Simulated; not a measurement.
# Zn_i (4-fold void) in ZnP2O6 (C2/c), charge +2, part 2 of 2

Wanted: the geometry of Zn_i (4-fold void) at charge +2 in ZnP2O6 (C2/c), and the states that it brings. We take a cell of 72 host atoms with 1 Zn put in.

Plane-wave PAW DFT, PBEsol and LDA; relaxation and single points of a defect supercell at fixed charge in a uniform background.

So far: Set-up; Geometry, PBEsol.

## Step 2: Geometry, PBEsol (continued)

Level of this step: plane-wave PAW DFT, PBEsol; relaxation of all atoms of a defect supercell at fixed charge in a uniform background.

Relaxation path:

```
step  energy less that of the first step (eV)  largest force component (eV/Å)
   1                                   0.0000                          5.9059
   2                                  -2.4180                          3.4933
   3                                  -3.9972                          1.4112
   4                                  -4.5521                          0.7104
   5                                  -4.7153                          0.3778
   6                                  -4.6902                          0.4466
   7                                  -4.7666                          0.0520
   8                                  -4.7687                          0.0131
```

Relaxation step 6 was tried and not accepted.

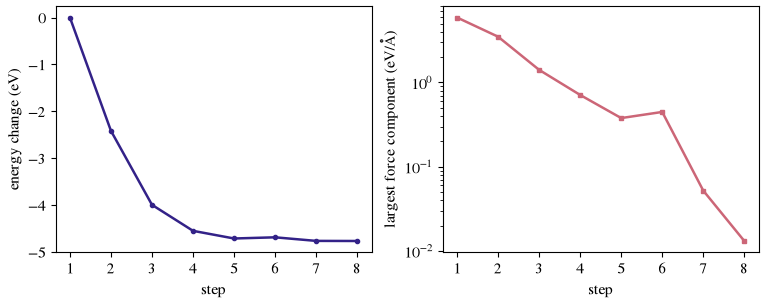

Energy and largest force along the relaxation.

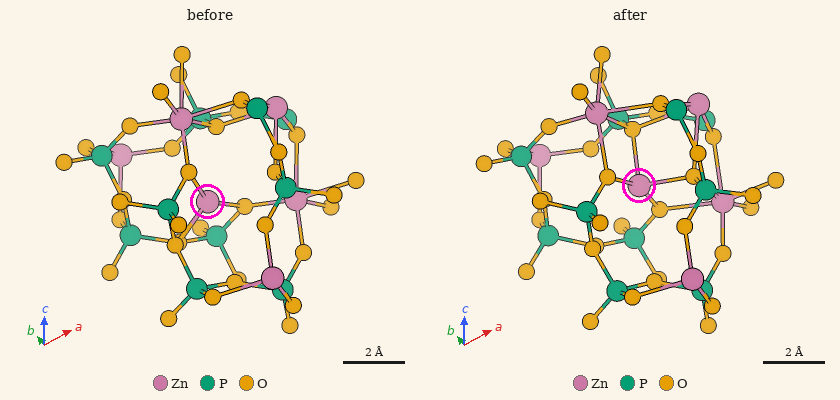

Before and after: the atoms that start within 5 Å of the centre. Zn73, which moves most, is ringed if it is among them.

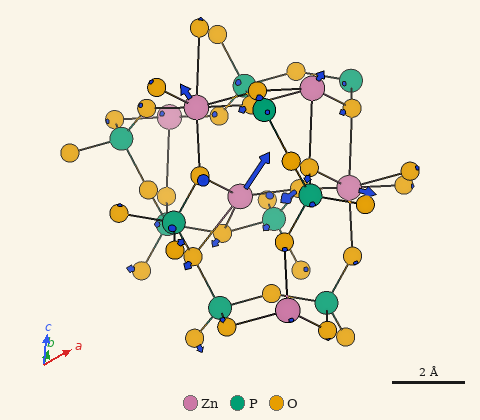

Displacements in the relaxation from the typed sites near the centre, exaggerated, the mean shift taken out; the longest in the cell stands for 0.67 Å.

The atoms that moved most (Å, from the sites as typed, ahead of the random displacement, the mean shift of all atoms taken out):

| atom | dx | dy | dz | length |
| --- | --- | --- | --- | --- |
| Zn73 | 0.001 | 0.673 | 0.000 | 0.673 |
| O37 | -0.209 | -0.148 | -0.260 | 0.365 |
| O35 | 0.209 | -0.148 | 0.259 | 0.364 |
| Zn8 | 0.163 | 0.099 | -0.191 | 0.270 |
| Zn5 | -0.163 | 0.101 | 0.190 | 0.270 |
| Zn1 | 0.000 | 0.179 | 0.000 | 0.179 |
| O63 | 0.016 | -0.146 | 0.021 | 0.148 |
| O59 | -0.015 | -0.145 | -0.020 | 0.147 |

The largest force component ends at 0.0131 eV/Å, within the tolerance of 0.02 eV/Å. The energy fell by 4.77 eV, counted from the randomly displaced start.

Neighbours of Zn73 at the end:

```csv
atom,distance (Å)
O37,1.945
O35,1.946
O41,2.001
O47,2.001
O59,2.934
O63,2.935
Zn8,2.965
Zn5,2.966
```

## Step 3: Single point on the relaxed structure

Defect states can disperse in a cell of this size, so the energy is taken again at a 2×2×2 shifted mesh, on the relaxed structure. This run also reports how far each state near the gap is spread.

The sampling is now a 2×2×2 shifted mesh.

Contents of qp2.point/input.yaml:

```yaml
crystal:
  checkpoint: "../qp2.relax.run"
  host: checkpoint
total_charge: 2
basis:
  ecutwfc: 420
  xc_grid: 2
hamiltonian:
  xc: pbesol
kpoints:
  mp_grid: { grid: [2, 2, 2], shift: [0.5, 0.5, 0.5] }
scf:
  occupations: { method: fermi_dirac, width: 0.01 }
  max_iter: 100
output:
  forces: true
  eigenvalues: true
  charged_corrections:
    epsilon: [2.92, 3.0, 2.95]
    static_epsilon: [[6.07, 0.0, -0.33], [0.0, 7.97, 0.0], [-0.33, 0.0, 7.91]]
    defect_position: [0.968488, 0.281512, 0.218488]
  eigenstates: { localisation: true }
  populations: true
  band_densities: [{ bands: [v1, v1] }, { bands: [c1, c1] }]
  write_density: true
  write_potential: true
  volumetric_format: npy
  elf: true
checkpoint:
  read: "../qp2.relax.run"
  write: "../qp2.point.run"
  compress: false
  write_wavefunctions: false
  write_every: 100000
```

Run with:

```
$ dft run input.yaml --threads 4 --pin off --max-ram 7536MiB --backend cpu --events-out ev --progress --plain --runs-dir out
```

Numbers of over 12 decimals in the logs are rounded to 6 here.

The program printed:

```text
[...]
crystal.checkpoint: the structure is that of <dir>, a `relax` run, at its step 8: its result, under pbesol at a charge of 2 e; 73 atoms read, 0 with a starting moment; crystal.structure_sha256 for this input is
[...]
Crystal: 73 atoms, lattice volume = 823.122 Å³
Basis set: ecut = 420 eV, 16069 PW (Γ), exchange–correlation on 144×128×180 points (8 copies of the dense FFT grid, shifted against one another)
Bands: 310, of which v1, the nominal top of the filled ones, is band 237 counted from 1 (236 counted from 0)
Symmetry: 1 space group operations
[...]
k-points: 4 of 8 (time reversal used)
[...]
Stability of the state it starts from, as read at its close in the unpolarized treatment: not read negative (Ritz values of 1 − χ₀K, real part plus size of imaginary part, from 1.1 to 1.1, by its mixing steps under no symmetry)
[...]
iter 1 solved again at ethr=6.89e-7 eV; its pass at ethr=3.10e-3 eV (dr2=3.26e-3 eV) is discarded
[...]
SCF iter   5: F=-68330.825103 eV  HF=-68330.825103 eV  |F-HF|=8.82e-9  |Δ(HF+E_count)|=   9.53e-8  Δρ=3.35e-6  dr2=8.69e-8  ethr=2.11e-11  ⟨swp⟩=13.5  Hψ=8975  notcnv=0
SCF 1 converged in 5 iterations: F = -68330.825103 eV  dr2 = 8.69e-8
[...]
SCF converged after 5 iterations
Free energy (F): -68330.825103 eV
[...]
Internal energy: -68330.825103 eV  (E = F + TS)
E sigma→0 (E₀):  -68330.825103 eV
Fermi energy:    6.970343 eV
[...]
--- Forces (eV/Å), atoms counted from 1 ---
  atom   1  Zn    -0.00209921    -0.01311356     0.00000051
  atom   2  Zn     0.00309030    -0.00376959    -0.00041237
  [... 16 atoms left out ...]
  atom  19  P     -0.00172084     0.00139329    -0.00166123
  [... 1 atom left out ...]
  atom  21  P      0.00784528    -0.00039122    -0.01007561
  [... 13 atoms left out ...]
  atom  35  O      0.00195193     0.00047994     0.00000773
  [... 1 atom left out ...]
  atom  37  O     -0.00407435     0.00286287     0.00949808
  [... 3 atoms left out ...]
  atom  41  O     -0.00496388     0.00470094     0.00693530
  [... 5 atoms left out ...]
  atom  47  O     -0.00719658     0.00473250     0.00588110
  [... 7 atoms left out ...]
  atom  55  O     -0.00012243    -0.00131833    -0.00595758
  [... 3 atoms left out ...]
  atom  59  O      0.00431275    -0.00387857    -0.00001314
  [... 3 atoms left out ...]
  atom  63  O      0.00075574    -0.00069058     0.00207824
  [... 9 atoms left out ...]
  atom  73  Zn    -0.00142304    -0.00520592    -0.00289389
  max |Σ_I F_I| component: 5.40e-5 eV/Å
--- Charged-cell corrections in eV (Makov–Payne, q = +2.000 e, ε = [2.920, 3.000, 2.950] of the electrons, [[6.070, 0.000, -0.330], [0.000, 7.970, 0.000], [-0.330, 0.000, 7.910]] with the ions) ---
[...]
F Makov-Payne    = n/a  (the rows are of the electrons' constant alone; dft place-levels tells what screens the charge)
[...]
--- Band table (eV) ---
[...]
[... further k-points left out ...]
--- Löwdin populations: 73 sites ---
  site symbol       q [e]
     0     Zn     10.4778
     1     Zn     10.4713
  [... 16 atoms left out ...]
    18      P      2.8277
  [... 1 atom left out ...]
    20      P      2.8275
  [... 13 atoms left out ...]
    34      O      6.9040
  [... 1 atom left out ...]
    36      O      6.9041
  [... 3 atoms left out ...]
    40      O      6.9384
  [... 5 atoms left out ...]
    46      O      6.9385
  [... 7 atoms left out ...]
    54      O      6.7218
  [... 3 atoms left out ...]
    58      O      6.7263
  [... 3 atoms left out ...]
    62      O      6.7262
  [... 9 atoms left out ...]
    72     Zn     10.4895
  spilling = 0.014909 (of n_electrons = 474.000000)
--- Band densities, each state counted as filled ---
  window                                       electrons  max residual (eV)  cut levels
  bands: [v1, v1]                               2.000000             3.1e-9           0
  bands: [c1, c1]                               2.000000             4.1e-4           0
```

Run time: 78 s. Hardware: 4 threads of Intel Xeon Platinum 8259CL at 2.50GHz (Skylake/Cascade Lake), shared host; peak memory 4.7 GiB; 4.7 min of CPU time.

The column dr2 measures how far the density is from self-consistency, as an energy; F and HF (Harris–Foulkes) agree once it is small.

Under PBEsol at a 2×2×2 shifted mesh the largest force component on this structure is 0.02 eV/Å.

From eigenstates.tsv, first k-point; energies on the run's zero. The participation number counts the atoms that a state is spread over, of 73; bands count from 0.

```csv
spin,band,energy (eV),occupation,participation,largest share on,share
both,231,4.384,2.00,35.3,O30,0.06
both,232,4.436,2.00,30.5,O30,0.10
both,233,4.475,2.00,24.9,O68,0.09
both,234,4.521,2.00,33.6,O48,0.06
both,235,4.561,2.00,36.1,O28,0.06
both,236,4.583,2.00,32.0,Zn6,0.06
both,237,9.342,0.00,18.4,Zn73,0.20
both,238,10.286,0.00,17.3,Zn73,0.21
both,239,10.960,0.00,31.4,Zn8,0.09
both,240,11.030,0.00,54.1,Zn7,0.06
both,241,11.123,0.00,48.0,Zn4,0.08
```

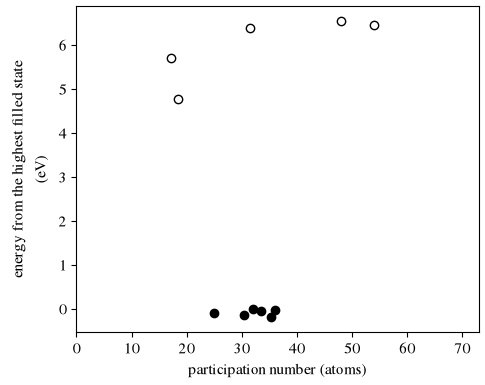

States next to the filling edge at the first k-point: energy against spread. Filled marks are occupied, open marks empty.

Under PBEsol at the first k-point of a 2×2×2 shifted mesh, the highest filled state is spread over 32 of 73 atoms, and the lowest empty one, 4.76 eV above it, is spread over 18 of 73 atoms.

Löwdin populations of the atoms near the centre, and their excess over far atoms of the same element, which can also hold differences between inequivalent host sites (the log counts sites from 0):

```csv
atom,distance from the centre (Å),electrons,excess
Zn73,0.67,10.489,0.016
O35,1.95,6.904,0.084
O37,1.96,6.904,0.084
O63,2.37,6.726,-0.094
O59,2.38,6.726,-0.094
O47,2.50,6.938,0.118
O41,2.50,6.938,0.118
P19,2.76,2.828,0.011
```

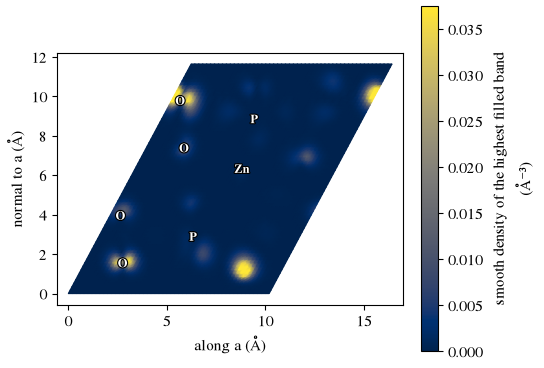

Smooth density of the highest filled band in the ac plane at fractional y = 0.282, through the centre, with atoms of P and O and Zn within 0.45 Å of it.

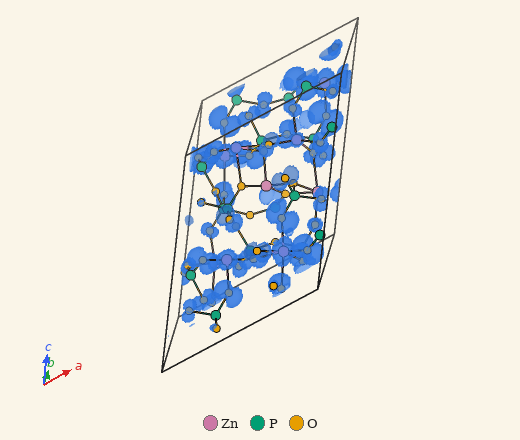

Surface of smooth density of the highest filled band = 0.0087 Å⁻³, which holds about 70 % of the integral of its size. Bonds to atoms that aren't drawn are left out.

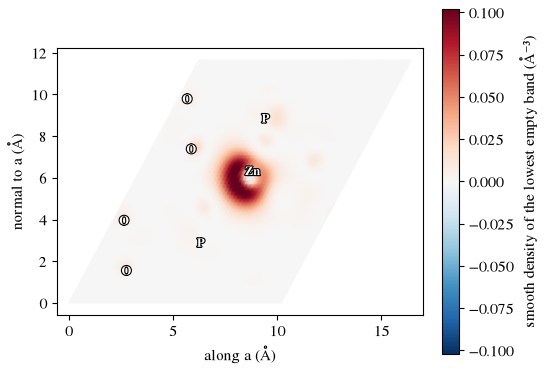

Smooth density of the lowest empty band in the ac plane at fractional y = 0.282, through the centre, with atoms of P and O and Zn within 0.45 Å of it.

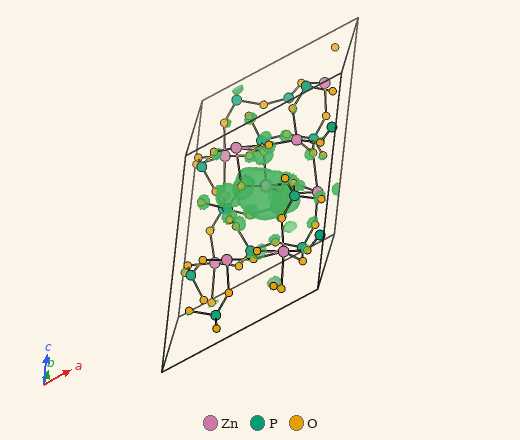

Surfaces of smooth density of the lowest empty band = ±0.015 Å⁻³, which hold about 50 % of the integral of its size. The two colours are the two signs. Bonds to atoms that aren't drawn are left out.

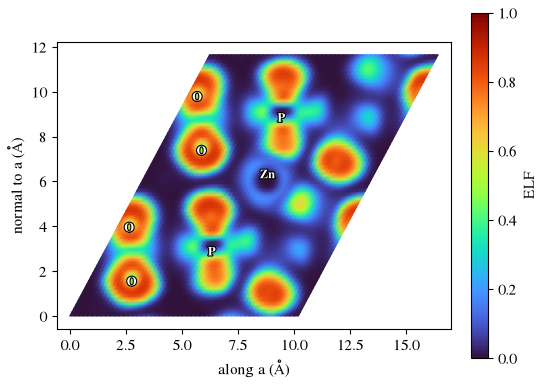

ELF in the ac plane at fractional y = 0.282, through the centre, with atoms of P and O and Zn within 0.45 Å of it. It is the smooth field of the valence electrons, not physical close to the nuclei.

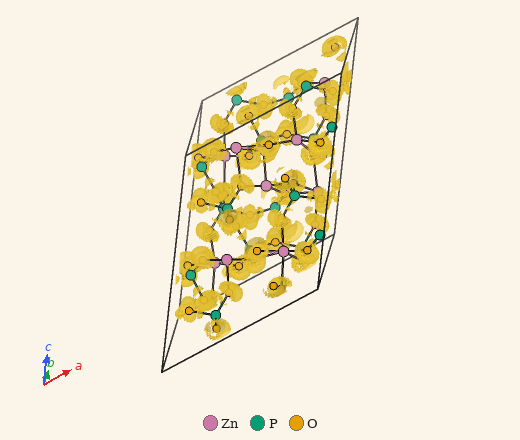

Surface of ELF = 0.81. Bonds to atoms that aren't drawn are left out.

## Step 4: Levels and charges at this geometry, LDA

LDA on the same structure is run to see how far the result rests on the functional, though not on the errors that semilocal functionals share; the sampling changes too, to one point at (¼, ¼, ¼), so differences hold both changes. This run also reports how far each state near the gap is spread.

The sampling is now one point at (¼, ¼, ¼).

qp2.lda/input.yaml, as its differences from qp2.point/input.yaml of step 3:

```diff
@@ -8,5 +8,5 @@
 hamiltonian:
-  xc: pbesol
+  xc: lda
 kpoints:
-  mp_grid: { grid: [2, 2, 2], shift: [0.5, 0.5, 0.5] }
+  mp_grid: { grid: [1, 1, 1], shift: [0.25, 0.25, 0.25] }
 scf:
@@ -27,6 +27,4 @@
   volumetric_format: npy
-  elf: true
 checkpoint:
-  read: "../qp2.relax.run"
-  write: "../qp2.point.run"
+  write: "../qp2.lda.run"
   compress: false
```

The program printed:

```text
[...]
Crystal: 73 atoms, lattice volume = 823.122 Å³
Basis set: ecut = 420 eV, 16069 PW (Γ), exchange–correlation on 144×128×180 points (8 copies of the dense FFT grid, shifted against one another)
Bands: 310, of which v1, the nominal top of the filled ones, is band 237 counted from 1 (236 counted from 0)
Symmetry: 1 space group operations
[...]
k-points: 1
[...]
SCF iter   1: F=—  HF=-67527.506286 eV  |F-HF|=—  |Δ(HF+E_count)|=         —  Δρ=1.15e-2  dr2=1.07e0  ethr=1.77e-3  ⟨swp⟩=7.0  Hψ=1561  notcnv=0  defer=27
[...]
SCF iter  10: F=-67527.135447 eV  HF=-67527.135447 eV  |F-HF|=2.47e-8  |Δ(HF+E_count)|=   2.08e-7  Δρ=2.63e-6  dr2=6.90e-8  ethr=2.11e-11  ⟨swp⟩=21.0  Hψ=3085  notcnv=0
SCF 1 converged in 10 iterations: F = -67527.135447 eV  dr2 = 6.90e-8
[...]
SCF converged after 10 iterations
Free energy (F): -67527.135447 eV
[...]
[... 9 atoms left out ...]
  atom  73  Zn    -0.00201367     0.20839855    -0.00203890
  max |Σ_I F_I| component: 8.27e-5 eV/Å
[...]
--- Band table (eV) ---
[...]
--- Löwdin populations: 73 sites ---
  site symbol       q [e]
     0     Zn     10.4890
     1     Zn     10.4828
[...]
18      P      2.8370
  [... 1 atom left out ...]
    20      P      2.8366
[...]
34      O      6.8961
  [... 1 atom left out ...]
    36      O      6.8961
[...]
40      O      6.9307
[...]
46      O      6.9309
  [... 7 atoms left out ...]
    54      O      6.7156
  [... 3 atoms left out ...]
    58      O      6.7201
  [... 3 atoms left out ...]
    62      O      6.7199
  [... 9 atoms left out ...]
    72     Zn     10.4994
  spilling = 0.015038 (of n_electrons = 474.000000)
--- Band densities, each state counted as filled ---
  window                                       electrons  max residual (eV)  cut levels
  bands: [v1, v1]                               2.000000             1.6e-9           0
  bands: [c1, c1]                               2.000000             3.6e-4           0
[key lines of the parts left out:]
Fermi energy:    6.666368 eV
```

Elapsed: 24 s, on 4 threads; peak memory 1.7 GiB; 87 s of CPU time.

Under LDA at one point at (¼, ¼, ¼) the largest force component on this structure is 0.32 eV/Å, so it isn't at rest in these settings.

Under LDA at one point at (¼, ¼, ¼), the highest filled state is spread over 33 of 73 atoms, and the lowest empty one, 4.70 eV above it, is spread over 16 of 73 atoms.

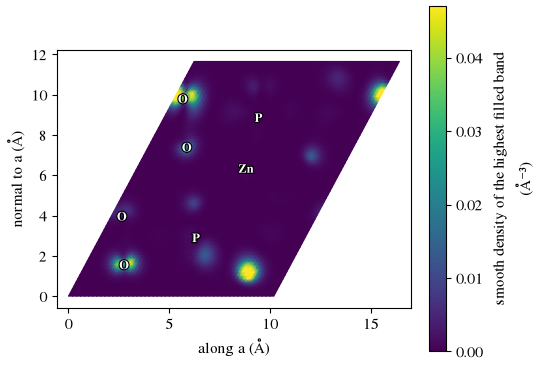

Smooth density of the highest filled band in the ac plane at fractional y = 0.282, through the centre, with atoms of P and O and Zn within 0.45 Å of it.

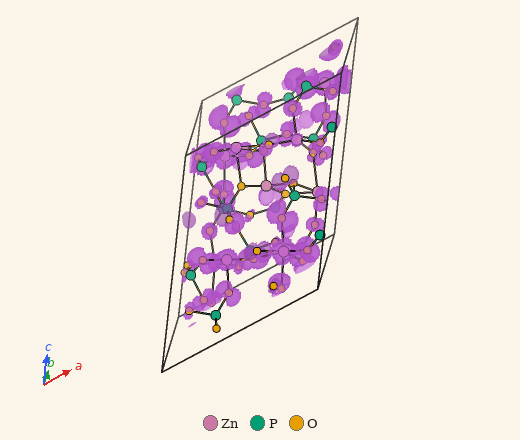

Surface of smooth density of the highest filled band = 0.0093 Å⁻³, which holds about 70 % of the integral of its size. Bonds to atoms that aren't drawn are left out.

From the caveats of place-levels on the PBEsol run of this state at a 2×2×2 shifted mesh, each cut to its opening words:

- charge +2: it parts from the run at its places by a charge that spreads by about 2.2 Å along one vector (1.2 Å or more is wide), by its potential at epsilon [2.92, 3, [...]
- charge +2: its displacements don't fall off away from the defect: farther atoms stand 0.041 Å off the host's places

## Step 5: What came out

```yaml
charge: +2
total_moment: none, the run has no spin polarisation
energy_gained_in_the_first_finished_relaxation_of_this_state_as_set_up: 4.77 eV, from the start as set up
largest_displacement_from_the_places_given_at_the_start_pbesol: 0.67 Å
neighbours_of_zn73_pbesol: O 1.95, O 1.95, O 2.00, O 2.00, O 2.93, O 2.93, Zn 2.97, Zn 2.97 Å
highest_filled_state_at_the_first_k_point_pbesol_2x2x2_shifted_mesh: spread over 32 of 73 atoms
lowest_empty_state_at_the_first_k_point_pbesol_2x2x2_shifted_mesh: 4.76 eV above it, spread over 18 of 73 atoms
highest_filled_state_at_the_first_k_point_lda_one_point_at: spread over 33 of 73 atoms
lowest_empty_state_at_the_first_k_point_lda_one_point_at: 4.70 eV above it, spread over 16 of 73 atoms
```

In words: At charge +2 the cell relaxes by 4.77 eV from its start (a figure that depends in part on that start) in its first finished relaxation; after the last one (PBEsol) atoms stand up to 0.67 Å from the places given at the start; at the first k-point (PBEsol, 2×2×2 shifted mesh) the highest filled state is spread over 32 of 73 atoms and the lowest empty one lies 4.76 eV above it. place-levels (PBEsol) holds charge +2 at 0 μB, and puts (+2/+1) at 3.70 eV (no change of the lowest state) above the valence top, with a gap of 4.82 eV. The energy fell by 4.769 eV from the randomly displaced start; against the sites as typed, Zn73 ends farthest off, by 0.67 Å, once the mean shift is taken out. Zn73 ends 0.67 Å from where it was put, so the defect's name tells the start alone. Against a neutral run at the same places, place-levels reads the difference in charge as wide (2.19 Å where it is widest against the cell, wide from 1.20 Å); the carrier so read can be that of either run. Keep in mind (PBEsol results): PBEsol makes the gap too small and tends to spread out bound carriers.

[Logs are printed without paths, hosts, clocks, repeated set-up lines and the standing remarks that a program may print on its own settings, such as how far it seeks lower states.]

[Hosts, paths, dates, database ids (printed as entryN), source tags and the programs' standing remarks are cut or masked in the printed files.]

[A defect's name tells the site on which it was built; relaxed atoms can leave that site.]

[For some hosts the program warned that the k-mesh of the response run may be too coarse for force constants and the static dielectric constant; such warnings are not shown here.]
